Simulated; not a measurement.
# NMR shift of metallic InCu2 from a Zeeman field

Wanted: spin susceptibility and spin part of the Knight shift of InCu2, from the response to a Zeeman field.

Program: an electronic-structure code. Level of theory: DFT, PBE, plane-wave PAW, default files (PAW set soft_2), collinear spin, scalar-relativistic. Results are calculated unless marked as measured.

## (1) The starting structure

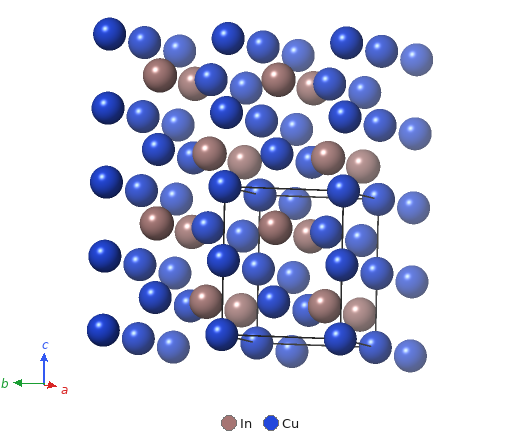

The cell as given, from a free direction (indium brown, copper blue). 2×2×2 cells are drawn. Some periodic images of atoms are drawn too.

The cell is an entry of the Crystallography Open Database; it need not be the form that is stable at ambient conditions.

## (2) The crystal in a Zeeman field

A field acting on the spins alone polarises the electrons at the Fermi level, and through exchange the cores. The spin density that this leaves at a nucleus gives the contact field (2μ₀/3) μB ρ_s, and its ratio to B is the isotropic contact shift K; the spin-dipolar anisotropy is not included. The field, 300 T, is far above laboratory fields so that the moment stands clear of numerical noise; it splits the spins by 35 meV, against a smearing of 50 meV. The net moment comes from states near the Fermi level, so the mesh must be dense.

Input file input.yaml:

```yaml
crystal:
  lattice:
    - [4.2943, 0.0, 0.0]
    - [-2.14715, 3.7189728915, 0.0]
    - [0.0, 0.0, 5.2328]
  atoms:
    - { symbol: In, position: [0.6666666667, 0.3333333333, 0.25] }
    - { symbol: In, position: [0.3333333333, 0.6666666667, 0.75] }
    - { symbol: Cu, position: [0.0, 0.0, 0.5] }
    - { symbol: Cu, position: [0.0, 0.0, 0.0] }
    - { symbol: Cu, position: [0.6666666667, 0.3333333333, 0.75] }
    - { symbol: Cu, position: [0.3333333333, 0.6666666667, 0.25] }
kpoints:
  mp_grid: { grid: [9, 9, 7] }
scf:
  lower_state_search: "off"
  occupations: { method: fermi_dirac, width: 0.05 }
  convergence: { dr2_threshold: 1.0e-10 }
hamiltonian:
  xc: pbe
output:
  efg:
    contact_densities: true
    quadrupole_moments_barn: { In: 0.772, Cu: -0.22 }
  forces: false
  dos: { de: 0.02 }
  write_density: true
  write_potential: true
  elf: true
  volumetric_format: npy
magnetization:
  spin_polarized: true
  magnetic_field: 300
```

Started as:

```console
dft run input.yaml --threads 4 --pin off --max-ram 8192MiB --backend cpu --events-out ev --progress --plain --runs-dir out
```

Numbers of over 12 decimals in the logs are rounded to 6 here.

What it wrote:

```text
[a pick of lines, long numbers rounded; other set-up, energy and force rows are left out]
Functional definition: PBE
Basis set: ecut = 420 eV, 1607 PW (Γ)
Symmetry: 24 space group operations
k-points: 48 of 567
SCF iter   1: F=—  HF=-37700.609530 eV  |F-HF|=—  |Δ(HF+E_count)|=         —  Δρ=1.19e-1 (↑1.19e-1 ↓1.19e-1)  dr2=3.22e1  dr2_m=1.19e-4  M=0.022 μB ∫|m|=0.022 μB  β_m=1.00  ethr=3.10e-3  ⟨swp⟩=6.0  Hψ=20783  notcnv=0  defer=16
preconditioner: auto → Kerker (q_TF=auto, 2.820 Å⁻¹)  [metal: Δε(μ)=0.045 eV  Ē_g=11.979 eV  σ=0.050 eV  W_gap=0.22  n_scr=22 (ndim 8)  ℏωp=34.0 eV  f_vac=0.000  D(μ)=1.25/eV (n_scr^D=2)]
SCF iter   2: F=—  HF=-37694.651858 eV  |F-HF|=—  |Δ(HF+E_count)|=    5.96e0  Δρ=3.79e-2 (↑2.98e-2 ↓3.79e-2)  dr2=1.04e0  dr2_m=6.15e-1  M=2.305 μB ∫|m|=2.305 μB  ethr=3.10e-3  ⟨swp⟩=2.9  Hψ=12775  notcnv=0  defer=347
SCF iter   3: F=—  HF=-37696.359203 eV  |F-HF|=—  |Δ(HF+E_count)|=         —  Δρ=3.41e-2 (↑3.41e-2 ↓3.16e-2)  dr2=7.98e-1  dr2_m=5.76e-1  M=0.162 μB ∫|m|=0.191 μB  β_m=0.30  ethr=1.02e-3  ⟨swp⟩=2.2  Hψ=7621  notcnv=0  defer=342
SCF iter   4: F=—  HF=-37695.851826 eV  |F-HF|=—  |Δ(HF+E_count)|=   5.07e-1  Δρ=3.72e-2 (↑3.72e-2 ↓1.59e-2)  dr2=1.42e0  dr2_m=2.90e-1  M=0.118 μB ∫|m|=0.141 μB  β_m=0.30  ethr=7.83e-4  ⟨swp⟩=2.0  Hψ=10253  notcnv=0  defer=342
SCF iter   5: F=—  HF=-37695.654648 eV  |F-HF|=—  |Δ(HF+E_count)|=   1.97e-1  Δρ=2.41e-2 (↑2.41e-2 ↓1.34e-2)  dr2=6.18e-1  dr2_m=1.47e-1  M=0.093 μB ∫|m|=0.109 μB  β_m=0.30  ethr=7.83e-4  ⟨swp⟩=2.0  Hψ=7548  notcnv=0  defer=381
SCF iter   6: F=—  HF=-37695.494601 eV  |F-HF|=—  |Δ(HF+E_count)|=         —  Δρ=1.44e-2 (↑1.44e-2 ↓1.40e-2)  dr2=3.77e-1  dr2_m=2.92e-5  M=0.017 μB ∫|m|=0.017 μB  β_m=1.00  ethr=6.06e-4  ⟨swp⟩=5.1  Hψ=14213  notcnv=0  defer=232
SCF iter   7: F=—  HF=-37695.520404 eV  |F-HF|=—  |Δ(HF+E_count)|=   2.58e-2  Δρ=9.38e-3 (↑9.32e-3 ↓9.38e-3)  dr2=1.78e-1  dr2_m=8.79e-7  M=0.019 μB ∫|m|=0.019 μB  β_m=1.00  ethr=3.70e-4  ⟨swp⟩=2.0  Hψ=7582  notcnv=0  defer=381
SCF iter   8: F=—  HF=-37695.495072 eV  |F-HF|=—  |Δ(HF+E_count)|=   2.53e-2  Δρ=2.73e-3 (↑2.73e-3 ↓2.73e-3)  dr2=2.40e-2  dr2_m=1.66e-8  M=0.019 μB ∫|m|=0.019 μB  β_m=1.00  ethr=1.74e-4  ⟨swp⟩=2.0  Hψ=6240  notcnv=0  defer=382
SCF iter   9: F=—  HF=-37695.473982 eV  |F-HF|=—  |Δ(HF+E_count)|=   2.11e-2  Δρ=1.61e-3 (↑1.61e-3 ↓1.61e-3)  dr2=3.06e-3  dr2_m=2.70e-8  M=0.019 μB ∫|m|=0.019 μB  β_m=0.30  ethr=2.35e-5  ⟨swp⟩=1.2  Hψ=5655  notcnv=0  defer=382
SCF iter  10: F=—  HF=-37695.488674 eV  |F-HF|=—  |Δ(HF+E_count)|=   1.47e-2  Δρ=3.00e-4 (↑3.00e-4 ↓2.92e-4)  dr2=2.37e-4  dr2_m=7.48e-8  M=0.019 μB ∫|m|=0.019 μB  β_m=0.30  ethr=3.00e-6  ⟨swp⟩=2.0  Hψ=11132  notcnv=0  defer=382
[...]
SCF iter  12: F=—  HF=-37695.488472 eV  |F-HF|=—  |Δ(HF+E_count)|=   3.75e-5  Δρ=9.44e-5 (↑9.44e-5 ↓8.02e-5)  dr2=1.43e-5  dr2_m=4.86e-8  M=0.019 μB ∫|m|=0.019 μB  β_m=0.30  ethr=1.28e-7  ⟨swp⟩=2.0  Hψ=8911  notcnv=0  defer=382
SCF iter  13: F=—  HF=-37695.488480 eV  |F-HF|=—  |Δ(HF+E_count)|=   8.50e-6  Δρ=7.00e-5 (↑7.00e-5 ↓5.81e-5)  dr2=8.62e-6  dr2_m=3.49e-8  M=0.019 μB ∫|m|=0.019 μB  β_m=0.63  ethr=1.40e-8  ⟨swp⟩=2.0  Hψ=7119  notcnv=0  defer=382
SCF iter  14: F=—  HF=-37695.488499 eV  |F-HF|=—  |Δ(HF+E_count)|=   1.83e-5  Δρ=1.02e-4 (↑1.02e-4 ↓9.92e-5)  dr2=2.31e-5  dr2_m=1.61e-9  M=0.019 μB ∫|m|=0.019 μB  β_m=0.52  ethr=8.45e-9  ⟨swp⟩=2.0  Hψ=10267  notcnv=0  defer=382
SCF iter  15: F=—  HF=-37695.488492 eV  |F-HF|=—  |Δ(HF+E_count)|=   6.40e-6  Δρ=1.66e-5 (↑1.64e-5 ↓1.66e-5)  dr2=4.54e-7  dr2_m=5.40e-11  M=0.019 μB ∫|m|=0.019 μB  β_m=0.63  ethr=8.45e-9  ⟨swp⟩=2.0  Hψ=10256  notcnv=0  defer=382
SCF iter  16: F=—  HF=-37695.488494 eV  |F-HF|=—  |Δ(HF+E_count)|=   1.92e-6  Δρ=1.92e-5 (↑1.84e-5 ↓1.92e-5)  dr2=6.08e-7  dr2_m=2.69e-10  M=0.019 μB ∫|m|=0.019 μB  β_m=0.49  ethr=4.45e-10  ⟨swp⟩=2.0  Hψ=10468  notcnv=0  defer=382
SCF iter  17: F=—  HF=-37695.488494 eV  |F-HF|=—  |Δ(HF+E_count)|=   4.69e-8  Δρ=4.35e-6 (↑4.00e-6 ↓4.35e-6)  dr2=5.41e-8  dr2_m=4.34e-10  M=0.019 μB ∫|m|=0.019 μB  β_m=0.74  ethr=4.45e-10  ⟨swp⟩=2.0  Hψ=10445  notcnv=0  defer=382
SCF iter  18: F=—  HF=-37695.488494 eV  |F-HF|=—  |Δ(HF+E_count)|=   1.07e-8  Δρ=1.52e-6 (↑1.50e-6 ↓1.52e-6)  dr2=1.07e-8  dr2_m=7.78e-11  M=0.019 μB ∫|m|=0.019 μB  β_m=0.87  ethr=5.31e-11  ⟨swp⟩=1.5  Hψ=5883  notcnv=0  defer=382
SCF iter  19: F=—  HF=-37695.488494 eV  |F-HF|=—  |Δ(HF+E_count)|=   2.46e-9  Δρ=4.31e-7 (↑4.25e-7 ↓4.31e-7)  dr2=5.97e-10  dr2_m=3.81e-14  M=0.019 μB ∫|m|=0.019 μB  β_m=0.93  ethr=1.05e-11  ⟨swp⟩=2.0  Hψ=8084  notcnv=0  defer=382
SCF iter  20: F=-37695.488494 eV  HF=-37695.488494 eV  |F-HF|=1.02e-10  |Δ(HF+E_count)|=  7.28e-11  Δρ=1.56e-7 (↑1.51e-7 ↓1.56e-7)  dr2=8.43e-11  dr2_m=1.18e-13  M=0.019 μB ∫|m|=0.019 μB  β_m=0.88  ethr=1.00e-12  ⟨swp⟩=6.7  Hψ=21972  notcnv=0
SCF iter  21: F=-37695.488494 eV  HF=-37695.488494 eV  |F-HF|=0.00e0  |Δ(HF+E_count)|=  2.91e-11  Δρ=2.75e-8 (↑2.75e-8 ↓2.17e-8)  dr2=1.60e-12  dr2_m=3.43e-14  M=0.019 μB ∫|m|=0.019 μB  ethr=1.00e-12  ⟨swp⟩=1.0  Hψ=11909  notcnv=0
SCF converged after 21 iterations
Magnetization: 0.0193 μB (51.0096 up, 50.9904 down)
Absolute magnetization: 0.0193 μB (∫|ρ↑−ρ↓|)
Per-site moments (μB) at R_I (Å): [(0.000985888, 1.022718), (0.000985888, 1.022718), (0.00234318, 1.079265), (0.00234318, 1.079265), (0.00210391, 1.022718), (0.00210391, 1.022718)]
Free energy (F): -37695.488494 eV
Fermi energy:    16.927657 eV
--- PAW observables at the nuclei: V_zz in 10²¹ V/m², potentials from the cell's mean, atoms counted from 1 ---
  atom   1  In V_zz =    +7.132830   η = 0.0000   by run symmetry: allowed   C_q = +133.1477 MHz
            electrostatic potential = -7945.593464 V   contact ρ = 1133008.819855 e/Å³   contact ρ_s (e/Å³): all electrons +0.075970, valence +0.075151
  atom   2  In V_zz =    +7.132830   η = 0.0000   by run symmetry: allowed   C_q = +133.1477 MHz
            electrostatic potential = -7945.593464 V   contact ρ = 1133008.819855 e/Å³   contact ρ_s (e/Å³): all electrons +0.075970, valence +0.075151
  atom   3  Cu V_zz =    -1.547634   η = 0.0000   by run symmetry: allowed   C_q = +8.2328 MHz
            electrostatic potential = -3763.441640 V   contact ρ = 147553.928453 e/Å³   contact ρ_s (e/Å³): all electrons +0.034615, valence +0.038456
  atom   4  Cu V_zz =    -1.547634   η = 0.0000   by run symmetry: allowed   C_q = +8.2328 MHz
            electrostatic potential = -3763.441640 V   contact ρ = 147553.928453 e/Å³   contact ρ_s (e/Å³): all electrons +0.034615, valence +0.038456
  atom   5  Cu V_zz =    +1.927490   η = 0.0000   by run symmetry: allowed   C_q = -10.2534 MHz
            electrostatic potential = -3763.220554 V   contact ρ = 147562.618173 e/Å³   contact ρ_s (e/Å³): all electrons +0.032415, valence +0.036064
  atom   6  Cu V_zz =    +1.927490   η = 0.0000   by run symmetry: allowed   C_q = -10.2534 MHz
            electrostatic potential = -3763.220554 V   contact ρ = 147562.618173 e/Å³   contact ρ_s (e/Å³): all electrons +0.032415, valence +0.036064
--- Band table (eV; the first three rows and the last of 96) ---
  k-point 0 ↑: bands = ["-96.6044", "-96.6044", "-96.2703", "-96.2671", "-53.9894", "-53.9894", "-53.9894", "-53.9894", "-53.9818", "-53.9811", "-53.6580", "-53.6517", "-53.6517", "-53.6483", "-53.6483", "-53.6154", "1.7621", "1.8840", "1.8840", "1.8894", "1.9096", "1.9096", "1.9191", "1.9191", "2.0942", "2.0942", "5.7175", "10.4349", "11.3441", "12.0366", "12.0366", "12.5486", "12.5928", "12.5928", "12.6716", "12.67 [...]
  k-point 1 ↑: bands = ["-96.6044", "-96.6044", "-96.2702", "-96.2673", "-53.9894", "-53.9894", "-53.9894", "-53.9894", "-53.9818", "-53.9812", "-53.6559", "-53.6515", "-53.6515", "-53.6485", "-53.6485", "-53.6175", "1.7745", "1.8650", "1.8650", "1.8902", "1.9106", "1.9106", "1.9400", "1.9400", "2.0925", "2.0925", "5.8388", "9.7237", "11.7520", "12.0469", "12.0469", "12.4990", "12.4990", "12.5846", "12.7329", "12.732 [...]
  k-point 2 ↑: bands = ["-96.6044", "-96.6044", "-96.2697", "-96.2677", "-53.9894", "-53.9894", "-53.9894", "-53.9894", "-53.9818", "-53.9813", "-53.6511", "-53.6511", "-53.6500", "-53.6489", "-53.6489", "-53.6234", "1.8065", "1.8517", "1.8517", "1.8880", "1.8903", "1.8903", "1.9852", "1.9852", "2.0838", "2.0838", "6.2030", "8.6421", "12.0802", "12.0802", "12.1405", "12.3638", "12.3638", "12.6427", "12.7821", "12.782 [...]
  k-point 47 ↓: bands = ["-96.5679", "-96.5679", "-96.2325", "-96.2318", "-53.9530", "-53.9530", "-53.9527", "-53.9527", "-53.9455", "-53.9455", "-53.6138", "-53.6138", "-53.6130", "-53.6130", "-53.6049", "-53.5955", "1.9074", "1.9074", "1.9316", "1.9520", "1.9623", "1.9623", "1.9628", "2.0353", "2.0405", "2.0405", "9.8252", "9.8252", "10.9911", "10.9911", "11.2872", "11.8812", "12.6254", "12.6254", "12.9628", "12.96 [...]
```

Wall time 20 s (4 threads of Arm Neoverse V1, shared host); peak memory 0.72 GiB.

The moment is 0.0193 μB a cell, a spin susceptibility of 5.99 × 10⁻⁶ emu per mole of atoms. With 7.769 T for 1 e/Å³:

```csv
site,nucleus,contact shift (ppm),from valence states,rest (mostly cores)
In,115In,1970,1950,21
Cu(1),63Cu,896,996,-99
Cu(2),63Cu,839,934,-94
```

The split depends on the files: semicore shells that they treat as valence count in the first part.

## (3) Is the response linear?

The shift is a ratio that holds only while the moment grows in step with the field, so the field is doubled.

Changes to input.yaml since step 2:

```diff
@@ -25,9 +25,4 @@
   forces: false
-  dos: { de: 0.02 }
-  write_density: true
-  write_potential: true
-  elf: true
-  volumetric_format: npy
 magnetization:
   spin_polarized: true
-  magnetic_field: 300
+  magnetic_field: 600
```

What it wrote:

```text
[a pick of lines, long numbers rounded; other set-up, energy and force rows are left out]
[...]
Basis set: ecut = 420 eV, 1607 PW (Γ)
[... 1 set-up line as in the run before ...]
k-points: 48 of 567
[...]
SCF converged after 22 iterations
Magnetization: 0.0379 μB (51.0189 up, 50.9811 down)
Absolute magnetization: 0.0379 μB (∫|ρ↑−ρ↓|, with the PAW one-centre terms)
Per-site moments (μB) at R_I (Å): [(0.00194027, 1.022718), (0.00194027, 1.022718), (0.00458948, 1.079265), (0.00458948, 1.079265), (0.00412738, 1.022718), (0.00412738, 1.022718)]
Free energy (F): -37695.488992 eV
Fermi energy:    16.930397 eV
[...]
atom   1  In V_zz =    +7.122016   η = 0.0000   by run symmetry: allowed   C_q = +132.9458 MHz
[...]
atom   2  In V_zz =    +7.122016   η = 0.0000   by run symmetry: allowed   C_q = +132.9458 MHz
[...]
atom   3  Cu V_zz =    -1.551958   η = 0.0000   by run symmetry: allowed   C_q = +8.2558 MHz
[...]
atom   4  Cu V_zz =    -1.551958   η = 0.0000   by run symmetry: allowed   C_q = +8.2558 MHz
[...]
atom   5  Cu V_zz =    +1.922633   η = 0.0000   by run symmetry: allowed   C_q = -10.2276 MHz
[...]
atom   6  Cu V_zz =    +1.922633   η = 0.0000   by run symmetry: allowed   C_q = -10.2276 MHz
[...]
```

Run time: 18 s. Hardware: 4 threads; peak memory 0.66 GiB; 67 s of CPU time.

The moment goes from 0.0193 to 0.0379 μB, a factor of 1.96, and the shift of In from 1970 to 1940 ppm. The response is not linear at these fields: Cu(1) moves by -32 ppm, so the values depend on the field used.

## (4) How settled the numbers are

Each row names what differs in the settings from the first run, the PAW files staying the same unless named (PBE, default files (PAW set soft_2), mesh 9×9×7, fermi dirac smearing of 0.05 eV, cutoff 420 eV, 300 T). Shifts in ppm; times on 4 threads of Arm Neoverse V1, shared host.

```csv
run,time,χ_s (10⁻⁶ emu/mol),In,Cu(1),Cu(2)
first run,20 s,5.99,1970,896,839
volume × 1.040,20 s,6.34,2260,896,890
mesh 12×12×8,32 s,9.16,3430,556,1470
fermi dirac 0.1 eV,19 s,5.55,2430,533,949
```

## (5) Outcome

```yaml
115in_contact_shift: 1970 ppm
63cu_contact_shift_cu_1: 896 ppm
63cu_contact_shift_cu_2: 839 ppm
spin_susceptibility: 5.99 × 10⁻⁶ emu per mole of atoms
```

In words: The spin part of the Knight shift is 1970 ppm on In, 896 ppm on Cu(1) and 839 ppm on Cu(2) in the first run. For its size, with shifts under 60 ppm counted as 60, Cu(2) moves most with the settings. Widening the smearing to 0.1 eV changes the shift of Cu(2) by +13 %. The finer mesh 12×12×8 changes the shift of Cu(2) by +76 %; at least one site moves by over 5 %, so the first run is not converged in the mesh. Over the rows of this table on the first cell the shift spans 1970 to 3430 ppm on In, 533 to 896 ppm on Cu(1) and 839 to 1470 ppm on Cu(2). 1 further run of this session (failed, refused or on trial settings) is not shown. The orbital shift is left out; on d- and f-block metals such as Cu it can be large. Spin-orbit coupling is missing.

[Logs are printed without paths, hosts, clocks, repeated set-up lines and the standing remarks that a program may print on its own settings, such as how far it seeks lower states.]

[Hosts, paths, dates, database ids (printed as entryN), source tags and the programs' standing remarks are cut or masked in the printed files.]
